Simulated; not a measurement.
## Geometry relaxation of CH₅B

- system: CH₅B
- method: RKS PBE0-D4/def2-TZVP

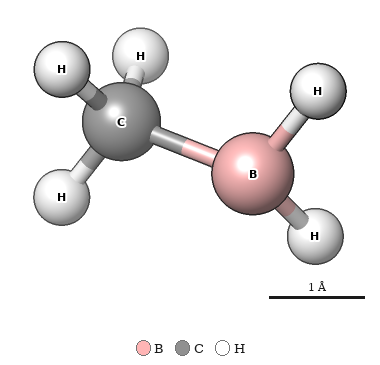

Figure 1. The structure as given in the input (ball-and-stick view, seen at a tilt). Bond lengths as drawn: B–C 1.61 Å, B–H 1.22 to 1.23 Å and C–H 1.09 to 1.10 Å.

Input:
```yaml
crystal:
  periodic: [false, false, false]
  atoms:
    - {symbol: B, position_ang: [-1.065051, 0.029383, -0.680099]}
    - {symbol: C, position_ang: [-0.056732, -1.013686, -1.379217]}
    - {symbol: H, position_ang: [-1.930894, 0.448220, -1.427538]}
    - {symbol: H, position_ang: [-1.554864, -0.380299, 0.365315]}
    - {symbol: H, position_ang: [-0.597058, -1.913255, -1.689390]}
    - {symbol: H, position_ang: [0.412281, -0.612742, -2.287957]}
    - {symbol: H, position_ang: [0.759647, -1.354713, -0.727820]}
basis:
  gaussian: {orbitals: def2-TZVP}
hamiltonian: {xc: pbe0, dispersion: d4}
relax: {f_tol: 0.005, max_steps: 200}
```

Machine: 8 threads of Intel Xeon, 31 GiB of memory available, shared host.

Launched with:
```bash
dft run in.yaml --threads 8 --pin off --events-out ev --progress --plain --max-ram 19148MiB
```

Log:
```
Functional definition: PBE0
  name "PBE0"
  cite "Adamo & Barone, J. Chem. Phys. 110, 6158 (1999) doi:10.1063/1.478522"
  cite "Perdew, Burke & Ernzerhof, Phys. Rev. Lett. 77, 3865 (1996) doi:10.1103/PhysRevLett.77.3865"
  parent pbe
  parameter a = 0.25
  parameter kappa = 0.804
  parameter beta = 0.06672455060314922
  exchange = (1 - a)*pbe_x(kappa = kappa, mu = beta*pi^2/3) + a*exact_x
  correlation = pbe_c(beta = beta)
569 factors; their error is unknown
mean field evaluation 1: about -1786.6385 eV, gradient 4.6e1 eV
mean field evaluation 2: about -1785.4206 eV, gradient 4.8e1 eV
mean field evaluation 4: about -1791.6152 eV, gradient 8.1e-1 eV
mean field evaluation 8: about -1791.6086 eV, gradient 2.7e-1 eV
mean field -1791.60870591 eV, -65.8404055463 hartree, gradient 5.7e-5 eV, S^2 0.000000; 0 other end points of the search recorded, 0 dependent functions left out
the calculation of the forces begins
reference -1791.60873371 eV, -65.8404065678 hartree; 8, 8 occupied and 84, 84 virtual orbitals, 569 factors
relax step   1: F+E_penalty+E_count = -1791.65892356 eV  Δ(F+E_penalty+E_count) = +0.000e0 eV  max|allowed force component| = 3.825e0 eV/Å  Δτ_max = 0.0000 Å  (23 SCF iters, accepted)
these checks for a lower state are left out or cut short: starts, cluster_reference, orbital_swaps, neighbouring_geometries, increment
569 factors; their error is unknown
mean field evaluation 16: about -1792.1288 eV, gradient 6.3e0 eV
mean field -1792.24608975 eV, -65.8638289704 hartree, gradient 1.3e-5 eV, S^2 0.000000; 0 other end points of the search recorded, 0 dependent functions left out
the calculation of the forces begins
reference -1792.24611712 eV, -65.8638299759 hartree; 8, 8 occupied and 84, 84 virtual orbitals, 569 factors
relax step   2: F+E_penalty+E_count = -1792.29612785 eV  Δ(F+E_penalty+E_count) = -6.372e-1 eV  max|allowed force component| = 8.486e-1 eV/Å  Δτ_max = 0.1948 Å  (27 SCF iters, accepted)
these checks for a lower state are left out or cut short: starts, cluster_reference, orbital_swaps, neighbouring_geometries, increment
569 factors; their error is unknown
mean field -1792.29572776 eV, -65.8656531334 hartree, gradient 1.4e-5 eV, S^2 0.000000; 0 other end points of the search recorded, 0 dependent functions left out
the calculation of the forces begins
reference -1792.29575481 eV, -65.8656541275 hartree; 8, 8 occupied and 84, 84 virtual orbitals, 569 factors
relax step   3: F+E_penalty+E_count = -1792.34592754 eV  Δ(F+E_penalty+E_count) = -4.980e-2 eV  max|allowed force component| = 6.337e-1 eV/Å  Δτ_max = 0.0657 Å  (27 SCF iters, accepted)
these checks for a lower state are left out or cut short: starts, cluster_reference, orbital_swaps, neighbouring_geometries, increment
569 factors; their error is unknown
mean field evaluation 32: about -1792.3190 eV, gradient 2.6e-1 eV
mean field -1792.31907539 eV, -65.8665111430 hartree, gradient 1.2e-5 eV, S^2 0.000000; 0 other end points of the search recorded, 0 dependent functions left out
the calculation of the forces begins
reference -1792.31910246 eV, -65.8665121379 hartree; 8, 8 occupied and 84, 84 virtual orbitals, 569 factors
relax step   4: F+E_penalty+E_count = -1792.36925861 eV  Δ(F+E_penalty+E_count) = -2.333e-2 eV  max|allowed force component| = 1.572e-1 eV/Å  Δτ_max = 0.0401 Å  (28 SCF iters, accepted)
these checks for a lower state are left out or cut short: starts, cluster_reference, orbital_swaps, neighbouring_geometries, increment
569 factors; their error is unknown
mean field -1792.32378366 eV, -65.8666841686 hartree, gradient 1.3e-5 eV, S^2 0.000000; 0 other end points of the search recorded, 0 dependent functions left out
the calculation of the forces begins
reference -1792.32381075 eV, -65.8666851643 hartree; 8, 8 occupied and 84, 84 virtual orbitals, 569 factors
relax step   5: F+E_penalty+E_count = -1792.37392733 eV  Δ(F+E_penalty+E_count) = -4.669e-3 eV  max|allowed force component| = 1.746e-2 eV/Å  Δτ_max = 0.0171 Å  (28 SCF iters, accepted)
these checks for a lower state are left out or cut short: starts, cluster_reference, orbital_swaps, neighbouring_geometries, increment
569 factors; their error is unknown
mean field -1792.32392129 eV, -65.8666892266 hartree, gradient 1.3e-5 eV, S^2 0.000000; 0 other end points of the search recorded, 0 dependent functions left out
the calculation of the forces begins
reference -1792.32394839 eV, -65.8666902224 hartree; 8, 8 occupied and 84, 84 virtual orbitals, 569 factors
relax step   6: F+E_penalty+E_count = -1792.37405645 eV  Δ(F+E_penalty+E_count) = -1.291e-4 eV  max|allowed force component| = 8.011e-3 eV/Å  Δτ_max = 0.0047 Å  (30 SCF iters, accepted)
these checks for a lower state are left out or cut short: starts, cluster_reference, orbital_swaps, neighbouring_geometries, increment
569 factors; their error is unknown
mean field -1792.32393009 eV, -65.8666895499 hartree, gradient 1.3e-5 eV, S^2 0.000000; 0 other end points of the search recorded, 0 dependent functions left out
the calculation of the forces begins
reference -1792.32395718 eV, -65.8666905457 hartree; 8, 8 occupied and 84, 84 virtual orbitals, 569 factors
relax step   7: F+E_penalty+E_count = -1792.37406322 eV  Δ(F+E_penalty+E_count) = -6.773e-6 eV  max|allowed force component| = 2.176e-3 eV/Å  Δτ_max = 0.0017 Å  (29 SCF iters, accepted)
569 factors; their error is unknown
mean field evaluation 64: about -1792.3315 eV, gradient 1.8e-1 eV
```

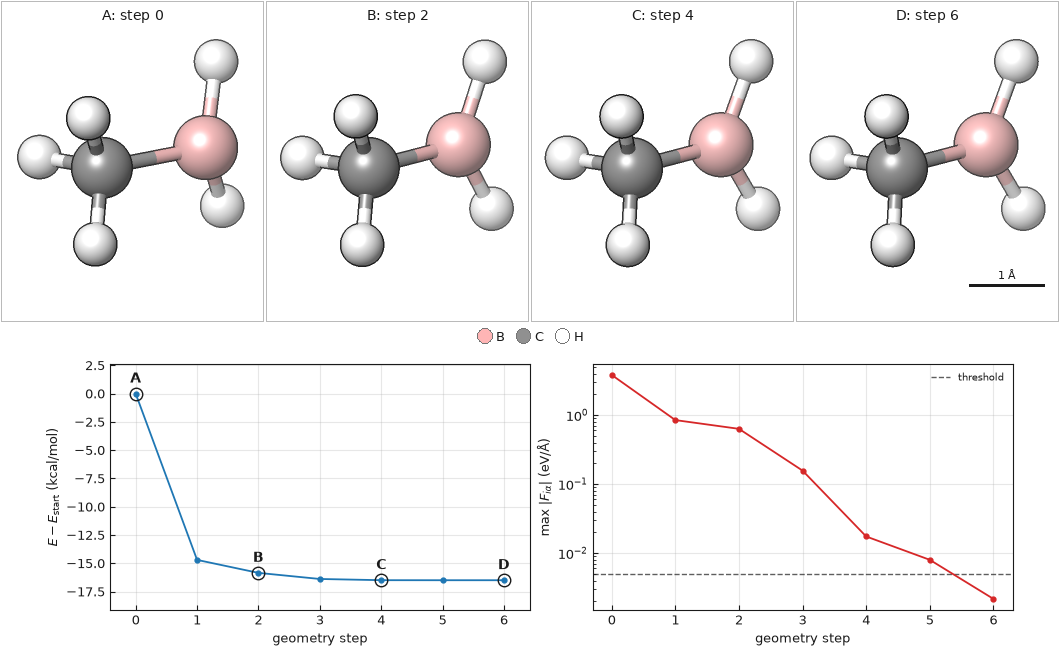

Figure 2. Frames of the relaxation (ball-and-stick view, seen at a tilt) above the curves, on which the letters mark them (the first geometry is step 0 here and step 1 in the log).

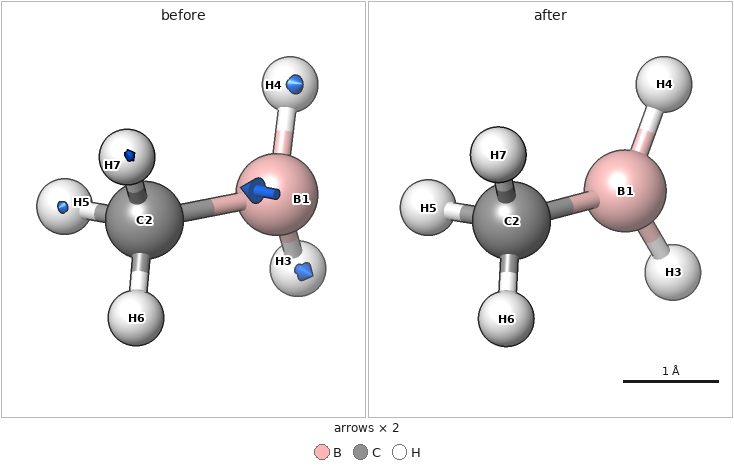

Figure 3. Before (left) and after (right) the relaxation, at one scale (ball-and-stick view, seen at a tilt). The blue arrows give the displacements, magnified 2 times. The largest move after the best rigid fit is that of B1, 0.26 Å. By element the largest moves are B 0.26 Å, H 0.12 Å, C 0.01 Å. Distances before and after: B1–C2 1.610 → 1.548 Å, B1–H4 1.225 → 1.199 Å, B1–H3 1.218 → 1.199 Å, C2–H5 1.094 → 1.105 Å. Among the angles that change: H3–B1–H4 110.8° → 118.1°, C2–B1–H3 113.7° → 120.9°, B1–C2–H5 110.3° → 103.3°. Over 6 geometry steps the energy falls by 16.5 kcal/mol. Largest force component: 3.8 eV/Å at the start, 0.0022 eV/Å at the end. (Atoms are counted from 1 in the order of the input.)

```
mean field -1792.32393009 eV, -65.8666895499 hartree, gradient 4.6e-5 eV, S^2 0.000000; 1 other end points of the search recorded, 0 dependent functions left out
the calculation of the forces begins
reference -1792.32395718 eV, -65.8666905457 hartree; 8, 8 occupied and 84, 84 virtual orbitals, 569 factors
Total energy: -1792.37409032 eV, -65.8685329044 hartree
Atom 0 at    -1.196792    -0.183358    -0.749943 Å, force    -0.002171     0.001433     0.001086 eV/Å
Atom 1 at    -0.051147    -1.010187    -1.382677 Å, force     0.002175    -0.001859    -0.001433 eV/Å
Atom 2 at    -1.871163     0.547507    -1.419335 Å, force     0.000499    -0.000279     0.000533 eV/Å
Atom 3 at    -1.477647    -0.305858     0.408989 Å, force     0.000127     0.000121    -0.000678 eV/Å
Atom 4 at    -0.555954    -1.937523    -1.708868 Å, force     0.000029     0.000060     0.000133 eV/Å
Atom 5 at     0.389018    -0.580618    -2.284392 Å, force    -0.000287     0.000102     0.000403 eV/Å
Atom 6 at     0.731015    -1.327055    -0.690480 Å, force    -0.000371     0.000422    -0.000045 eV/Å
Dipole moment:     0.095709    -0.095375    -0.065243 e Å
```

Trajectory as extended XYZ (Å, eV, eV/Å), 7 frames, from step=1 to step=7:
```
7
Properties=species:S:1:pos:R:3:forces:R:3 step=1 energy=-1791.65892
B    -1.0651    0.0294   -0.6801   -1.9199  -3.8246  -1.1992
C    -0.0567   -1.0137   -1.3792    1.0615   1.6968   0.5181
H    -1.9309    0.4482   -1.4275    0.7532   1.0735   0.2897
H    -1.5549   -0.3803    0.3653    0.8212   1.0835   0.2457
H    -0.5971   -1.9133   -1.6894   -0.4701   0.1331   0.1681
H     0.4123   -0.6127   -2.2880   -0.0914  -0.1164   0.0193
H     0.7596   -1.3547   -0.7278   -0.1545  -0.0458  -0.0417
7
Properties=species:S:1:pos:R:3:forces:R:3 step=2 energy=-1792.29613
B    -1.1665   -0.1295   -0.7294   -0.4721  -0.8486  -0.2652
C    -0.0234   -1.0075   -1.3851   -0.2135   0.7435   0.3840
H    -1.9193    0.5332   -1.4389    0.5795  -0.1155   0.4055
H    -1.5266   -0.3311    0.4296    0.4079   0.3099  -0.5506
H    -0.5904   -1.9010   -1.6848   -0.0778  -0.1317  -0.0440
H     0.4224   -0.6064   -2.2992   -0.0998   0.0131   0.0332
H     0.7711   -1.3549   -0.7190   -0.1243   0.0293   0.0371
7
Properties=species:S:1:pos:R:3:forces:R:3 step=3 energy=-1792.34593
B    -1.1982   -0.1559   -0.7361    0.3998  -0.6337  -0.3721
C    -0.0588   -0.9894   -1.3705    0.1603  -0.3391  -0.2022
H    -1.8606    0.5262   -1.4283   -0.3253   0.4370  -0.1684
H    -1.4707   -0.3225    0.3962   -0.1678   0.1102   0.5201
H    -0.5512   -1.9273   -1.7058   -0.1046   0.1906   0.1147
H     0.3811   -0.5900   -2.2874    0.0246   0.1093   0.0695
H     0.7256   -1.3382   -0.6948    0.0130   0.1257   0.0384
7
Properties=species:S:1:pos:R:3:forces:R:3 step=4 energy=-1792.36926
B    -1.1921   -0.1911   -0.7544   -0.1572   0.1372   0.0950
C    -0.0551   -1.0164   -1.3847    0.1101   0.0807   0.0180
H    -1.8591    0.5429   -1.4304   -0.0211  -0.0167   0.0604
H    -1.4624   -0.3136    0.4086   -0.0427   0.0293  -0.0395
H    -0.5692   -1.9385   -1.7074    0.0777  -0.0408  -0.0355
H     0.3816   -0.5659   -2.2776    0.0189  -0.0993  -0.0387
H     0.7237   -1.3146   -0.6808    0.0143  -0.0904  -0.0597
7
Properties=species:S:1:pos:R:3:forces:R:3 step=5 energy=-1792.37393
B    -1.1965   -0.1830   -0.7498    0.0175  -0.0114  -0.0094
C    -0.0504   -1.0086   -1.3820   -0.0071  -0.0014   0.0002
H    -1.8699    0.5444   -1.4229   -0.0149   0.0114   0.0117
H    -1.4751   -0.3091    0.4088   -0.0163   0.0133   0.0071
H    -0.5607   -1.9339   -1.7068    0.0127  -0.0021  -0.0037
H     0.3890   -0.5797   -2.2842    0.0039  -0.0049  -0.0037
H     0.7309   -1.3272   -0.6899    0.0043  -0.0049  -0.0022
7
Properties=species:S:1:pos:R:3:forces:R:3 step=6 energy=-1792.37406
B    -1.1966   -0.1832   -0.7499   -0.0029   0.0017   0.0013
C    -0.0508   -1.0096   -1.3824    0.0033  -0.0080  -0.0045
H    -1.8713    0.5467   -1.4200    0.0000   0.0003   0.0033
H    -1.4774   -0.3064    0.4090   -0.0010   0.0024  -0.0019
H    -0.5571   -1.9364   -1.7084    0.0032   0.0023   0.0005
H     0.3893   -0.5806   -2.2846   -0.0008  -0.0006   0.0032
H     0.7312   -1.3275   -0.6905   -0.0018   0.0019  -0.0020
7
Properties=species:S:1:pos:R:3:forces:R:3 step=7 energy=-1792.37406
B    -1.1968   -0.1834   -0.7499   -0.0022   0.0014   0.0011
C    -0.0511   -1.0102   -1.3827    0.0022  -0.0019  -0.0014
H    -1.8712    0.5475   -1.4193    0.0005  -0.0003   0.0005
H    -1.4776   -0.3059    0.4090    0.0001   0.0001  -0.0007
H    -0.5560   -1.9375   -1.7089    0.0000   0.0001   0.0001
H     0.3890   -0.5806   -2.2844   -0.0003   0.0001   0.0004
H     0.7310   -1.3271   -0.6905   -0.0004   0.0004   0.0000
```

Summary:

| quantity | value |
| --- | --- |
| outcome | converged |
| total energy | −1792.3741 eV |
| mean-field energy | −1792.3240 eV |
| dispersion energy | −0.0501 eV |
| SCF solution under orbital rotations | stable |
| largest force (length of the vector) at the end | 0.003 eV/Å |
| dipole moment | 0.72 D |
| wall time | 2.1 s (CPU time 11 s) |
| peak memory | 0.57 GiB |
